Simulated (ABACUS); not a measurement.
## HfB: band-structure run (part 1 of 2)

The run: band-structure run of HfB (2 atoms in the cell). Method and program: Kohn-Sham DFT of a periodic cell, PBE, spin-orbit coupling, PseudoDojo NC FR 0.4 PBE standard, no spin polarisation (ABACUS 3.10.1).

The structure derives from an entry of the Crystallography Open Database. It belongs to a series of runs on one base structure; here: bands on the converged density.

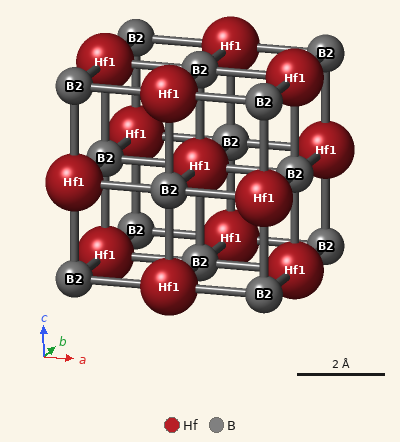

**Figure 1.** The structure as given in the input (ball-and-stick view of the cell 4 times as large as that of the calculation, set on its symmetry axes, seen slightly off an axis; atoms are numbered from 1 in the order of the input). An atom can appear more than once, as a periodic image. Near neighbours in the periodic cell (some may lie outside the picture): Hf has 6 B at 2.31 Å; B has 6 Hf at 2.31 Å.

## Input
```
INPUT_PARAMETERS
suffix              HfB
calculation         nscf
basis_type          lcao
pseudo_dir          ./
orbital_dir         ./
symmetry            -1
dft_functional      pbe
ecutwfc             100.0
pseudo_rcut         7
nspin               4
nbands              36
ks_solver           genelpa
smearing_method     fd
smearing_sigma      0.00367493
scf_thr             1e-07
scf_nmax            100
mixing_type         broyden
mixing_beta         0.4
noncolin            0
lspinorb            1
init_chg            file
out_band            1
```

## File STRU
```
ATOMIC_SPECIES
Hf 178.4900 Hf.upf
B 10.8100 B.upf

NUMERICAL_ORBITAL
Hf_confined-atom_8au_3s2p2d1f.orb
B_confined-atom_7au_2s2p1d.orb

LATTICE_CONSTANT
1.8897261246

LATTICE_VECTORS
3.2668333300 0.0000000000 0.0000000000
1.6334166650 2.8291606537 0.0000000000
1.6334166650 0.9430535512 2.6673582444

ATOMIC_POSITIONS
Direct

Hf
0.0
1
0.5000000000 0.5000000000 0.5000000000 1 1 1

B
0.0
1
0.0000000000 0.0000000000 0.0000000000 1 1 1
```

## File KPT
```
K_POINTS
12
Line
0.00000000 0.00000000 0.00000000 10 // G
0.50000000 0.00000000 0.50000000 10 // X
0.50000000 0.25000000 0.75000000 10 // W
0.37500000 0.37500000 0.75000000 10 // K
0.00000000 0.00000000 0.00000000 10 // G
0.50000000 0.50000000 0.50000000 10 // L
0.62500000 0.25000000 0.62500000 10 // U
0.50000000 0.25000000 0.75000000 10 // W
0.50000000 0.50000000 0.50000000 10 // L
0.37500000 0.37500000 0.75000000 1 // K
0.62500000 0.25000000 0.62500000 10 // U
0.50000000 0.00000000 0.50000000 1 // X
```

Run as:
```bash
OMP_NUM_THREADS=1 mpirun -np 4 abacus > log
```

## Output
```
ABACUS v3.10.1

               Atomic-orbital Based Ab-initio Computation at UStc

 ------------------------------------------------------------------------------------

 READING GENERAL INFORMATION
                           global_out_dir = OUT.HfB/
                           global_in_card = INPUT
                               pseudo_dir = ./
                              orbital_dir = ./
                                    DSIZE = 4
                                    GSIZE = 1

 READING UNITCELL INFORMATION
                                    ntype = 2
                  lattice constant (Bohr) = 1.88973
              lattice constant (Angstrom) = 1

 READING ATOM TYPE 1
                               atom label = Hf
                      L=0, number of zeta = 3
                      L=1, number of zeta = 2
                      L=2, number of zeta = 2
                      L=3, number of zeta = 1
             number of atom for this type = 1
               magnetization of element 1 = [ 0, 0, 0 ]

 READING ATOM TYPE 2
                               atom label = B
                      L=0, number of zeta = 2
                      L=1, number of zeta = 2
                      L=2, number of zeta = 1
             number of atom for this type = 1
               magnetization of element 2 = [ 0, 0, 0 ]

                        TOTAL ATOM NUMBER = 2
DIRECT COORDINATES
    atom                   x                   y                   z     mag                  vx                  vy                  vz
taud_Hf1            0.5000000000        0.5000000000        0.5000000000  0.0000        0.0000000000        0.0000000000        0.0000000000
taud_B1            0.0000000000        0.0000000000        0.0000000000  0.0000        0.0000000000        0.0000000000        0.0000000000

                          Volume (Bohr^3) = 166.365
                             Volume (A^3) = 24.6528

 Lattice vectors: (Cartesian coordinate: in unit of a_0)
             +3.26683                  +0                  +0
             +1.63342            +2.82916                  +0
             +1.63342           +0.943054            +2.66736
 Reciprocal vectors: (Cartesian coordinate: in unit of 2 pi/a_0)
            +0.306107           -0.176731           -0.124968
                   -0           +0.353462           -0.124968
                   +0                  -0           +0.374903
 The esolver type has been set to : ksdft_lcao

                PAO radial cut off (Bohr) = 7

 Read in pseudopotential file is Hf.upf
                     pseudopotential type = NC
          exchange-correlation functional = PBE
                 nonlocal core correction = 1
                        valence electrons = 12
                                     lmax = 3
                           number of zeta = 6
                     number of projectors = 14
                           L of projector = 0
                           L of projector = 0
                           L of projector = 1
                           L of projector = 1
                           L of projector = 1
                           L of projector = 1
                           L of projector = 2
                           L of projector = 2
                           L of projector = 2
                           L of projector = 2
                           L of projector = 3
                           L of projector = 3
                           L of projector = 3
                           L of projector = 3
                PAO radial cut off (Bohr) = 7

 Read in pseudopotential file is B.upf
                     pseudopotential type = NC
          exchange-correlation functional = PBE
                 nonlocal core correction = 1
                        valence electrons = 3
                                     lmax = 1
                           number of zeta = 3
                     number of projectors = 6
                           L of projector = 0
                           L of projector = 0
                           L of projector = 1
                           L of projector = 1
                           L of projector = 1
                           L of projector = 1
     initial pseudo atomic orbital number = 28

 SETUP THE ELECTRONS NUMBER
            electron number of element Hf = 12
      total electron number of element Hf = 12
             electron number of element B = 3
       total electron number of element B = 3
            AUTOSET number of electrons:  = 15
                           occupied bands = 15
                                   NLOCAL = 78
                                   NBANDS = 36
                                   NBANDS = 36
                                   NLOCAL = 78

%%%%%%%%%%%%%%%%%%%%%%%%%%%%%%%%%%%%%%%%%%%%%%%%%%%%%%%%%%%%%%%%%%%%%%%%%%%%%%%%%%%%%%%%%%%%%%%%%%%%%%%%%%
 Warning: the number of valence electrons in pseudopotential > 4 for Hf: [Xe] 4f14 5d2 6s2
 Pseudopotentials with additional electrons can yield (more) accurate outcomes, but may be less efficient.
 If you're confident that your chosen pseudopotential is appropriate, you can safely ignore this warning.
%%%%%%%%%%%%%%%%%%%%%%%%%%%%%%%%%%%%%%%%%%%%%%%%%%%%%%%%%%%%%%%%%%%%%%%%%%%%%%%%%%%%%%%%%%%%%%%%%%%%%%%%%%

 SETUP THE PLANE WAVE BASIS
 energy cutoff for charge/potential (unit:Ry) = 400
            fft grid for charge/potential = [ 40, 40, 40 ]
                        fft grid division = [ 5, 5, 5 ]
        big fft grid for charge/potential = [ 8, 8, 8 ]
                                     nbxx = 128
                                     nrxx = 16000

 SETUP PLANE WAVES FOR CHARGE/POTENTIAL
                    number of plane waves = 22419
                         number of sticks = 1045

 PARALLEL PW FOR CHARGE/POTENTIAL
     PROC   COLUMNS(POT)             PW
        1            262           5605
        2            261           5604
        3            261           5605
        4            261           5605
 --------------- sum -------------------
        4           1045          22419
                            number of |g| = 259
                                  max |g| = 36.1687
                                  min |g| = 0

----------- Double Check Mixing Parameters Begin ------------
mixing_type: broyden
mixing_beta: 0.4
mixing_gg0: 1
mixing_gg0_min: 0.1
mixing_beta_mag: 1.6
mixing_gg0_mag: 0
mixing_ndim: 8
----------- Double Check Mixing Parameters End ------------

 SETUP K-POINTS
                                    nspin = 4
                                   nkstot = 102
K-POINTS DIRECT COORDINATES
 KPOINTS    DIRECT_X    DIRECT_Y    DIRECT_Z  WEIGHT
       1  0.00000000  0.00000000  0.00000000  1.0000
       2  0.05000000  0.00000000  0.05000000  1.0000
       3  0.10000000  0.00000000  0.10000000  1.0000
       4  0.15000000  0.00000000  0.15000000  1.0000
       5  0.20000000  0.00000000  0.20000000  1.0000
       6  0.25000000  0.00000000  0.25000000  1.0000
       7  0.30000000  0.00000000  0.30000000  1.0000
       8  0.35000000  0.00000000  0.35000000  1.0000
       9  0.40000000  0.00000000  0.40000000  1.0000
      10  0.45000000  0.00000000  0.45000000  1.0000
      11  0.50000000  0.00000000  0.50000000  1.0000
      12  0.50000000  0.02500000  0.52500000  1.0000
      13  0.50000000  0.05000000  0.55000000  1.0000
      14  0.50000000  0.07500000  0.57500000  1.0000
      15  0.50000000  0.10000000  0.60000000  1.0000
      16  0.50000000  0.12500000  0.62500000  1.0000
      17  0.50000000  0.15000000  0.65000000  1.0000
      18  0.50000000  0.17500000  0.67500000  1.0000
      19  0.50000000  0.20000000  0.70000000  1.0000
      20  0.50000000  0.22500000  0.72500000  1.0000
      21  0.50000000  0.25000000  0.75000000  1.0000
      22  0.48750000  0.26250000  0.75000000  1.0000
      23  0.47500000  0.27500000  0.75000000  1.0000
      24  0.46250000  0.28750000  0.75000000  1.0000
      25  0.45000000  0.30000000  0.75000000  1.0000
      26  0.43750000  0.31250000  0.75000000  1.0000
      27  0.42500000  0.32500000  0.75000000  1.0000
      28  0.41250000  0.33750000  0.75000000  1.0000
      29  0.40000000  0.35000000  0.75000000  1.0000
      30  0.38750000  0.36250000  0.75000000  1.0000
[... 72 further k points ...]

           k-point number in this process = 102
       minimum distributed K point number = 102

[... K-POINTS CARTESIAN COORDINATES: 102 rows ...]

[... K-POINTS DIRECT COORDINATES: 102 rows ...]

 SETUP PLANE WAVES FOR WAVE FUNCTIONS
     energy cutoff for wavefunc (unit:Ry) = 100
              fft grid for wave functions = [ 40, 40, 40 ]
                    number of plane waves = 3527
                         number of sticks = 313

 PARALLEL PW FOR WAVE FUNCTIONS
     PROC   COLUMNS(POT)             PW
        1             79            882
        2             79            882
        3             78            881
        4             77            882
 --------------- sum -------------------
        4            313           3527

 SET NONLOCAL PSEUDOPOTENTIAL PROJECTORS
 SET NONLOCAL PSEUDOPOTENTIAL PROJECTORS
 max number of nonlocal projetors among all species is 14

 -------------------------------------------
 NONSELF-CONSISTENT
 -------------------------------------------

 SETUP SEARCHING RADIUS FOR PROGRAM TO SEARCH ADJACENT ATOMS
                  longest orb rcut (Bohr) = 8
   longest nonlocal projector rcut (Bohr) = 2.46
                     search radius (Bohr) = 20.9
              searching radius is (Bohr)) = 20.9
         searching radius unit is (Bohr)) = 1.89
                         PeriodicBoundary = 1
                        Radius(unit:lat0) = 11.1
                                   glayer = [ 6, 6, 6 ]
                             glayer_minus = [ 5, 5, 5 ]

Find the coordinate range of the input atom(unit:lat0).
                                  min_tau = [ -32.7, -18.9, -13.3 ]
                                  max_tau = [ 35.9, 20.7, 14.7 ]
                                BoxNumber = [ 11, 11, 11 ]
```
